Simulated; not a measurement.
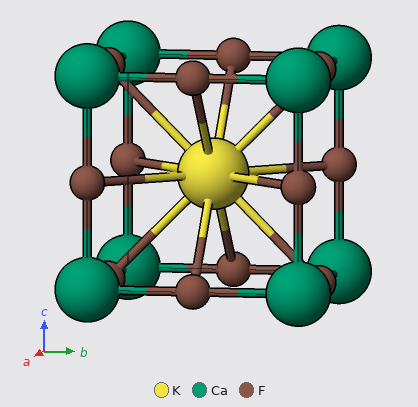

Drawn in the ball-and-stick manner and seen slightly off an axis. The lines enclose the conventional unit cell; boundary atoms appear with their images.

KCaF3, cubic perovskite, space group Pm-3m (No. 221), a = 4.416 Å, b = 4.416 Å, c = 4.416 Å, α = 90.00°, β = 90.00°, γ = 90.00°. Starting structure: a structure listed in the Materials Project. Earlier steps of the study, as a rule a relaxation of our own, may have changed the cell and positions, so they can lie some per cent off the listed ones. The program was used for an electronic-structure calculation on it.

This one geometry was computed with an electronic-structure code (DFT, plane waves, PAW) at six levels of theory: r2SCAN, LDA, PBE, r2SCAN0, dielectric-dependent PBE0 (fraction 1/eps_inf of PBE) and HSE06. It was relaxed beforehand with r2SCAN.

### Which level gives the highest pressure at this volume, and what does that say about its equilibrium volume?

Highest: PBE (2.1 GPa), which points to the largest equilibrium volume. Lowest, with the smallest volume: LDA (-3.5 GPa). Levels within 0.5 GPa of each other can't be told apart.

### How does the band gap change with the level of theory?

LDA: a gap of 6.00 eV, indirect; PBE: a gap of 6.35 eV, indirect; r2SCAN: a gap of 7.14 eV, indirect; HSE06: a gap of 8.38 eV, indirect; r2SCAN0: a gap of 9.64 eV, indirect; dielectric-dependent PBE0 (fraction 1/eps_inf of PBE): a gap of 11.89 eV, indirect.

### Collect the results in a table.

| level | cutoff (eV) | k-mesh of the run's cell | gap (eV) | pressure (GPa) |
| --- | --- | --- | --- | --- |
| r2SCAN | 500 | 6×6×6 | 7.14 | 0.0 |
| LDA | 420 | 6×6×6 | 6.00 | -3.5 |
| PBE | 420 | 6×6×6 | 6.35 | 2.1 |
| r2SCAN0 | 500 | 4×4×4 | 9.64 | -0.5 |
| dielectric-dependent PBE0 (fraction 1/eps_inf of PBE) | 420 | 4×4×4 | 11.89 | -0.1 |
| HSE06 | 420 | 4×4×4 | 8.38 | 1.0 |

Gaps are taken on the k-mesh or band path of each run.

Cost: 6 timed runs behind this (inputs of 5 atoms) took 0.82 to 27 s of wall time each (median 10 s), on 4 threads of Arm Neoverse V2. For example: LDA single point, 0.82 s; PBE band structure, 1.4 s; r2SCAN single point, 2.3 s; HSE06 single point, 18 s; r2SCAN0 single point, 25 s. Launch command: `dft run input.yaml --threads 4 --pin off --max-ram 5529MiB --backend cpu --events-out ev --progress --plain --runs-dir out`. This isn't a like-for-like benchmark. The hosts were shared, and the program was a development build.
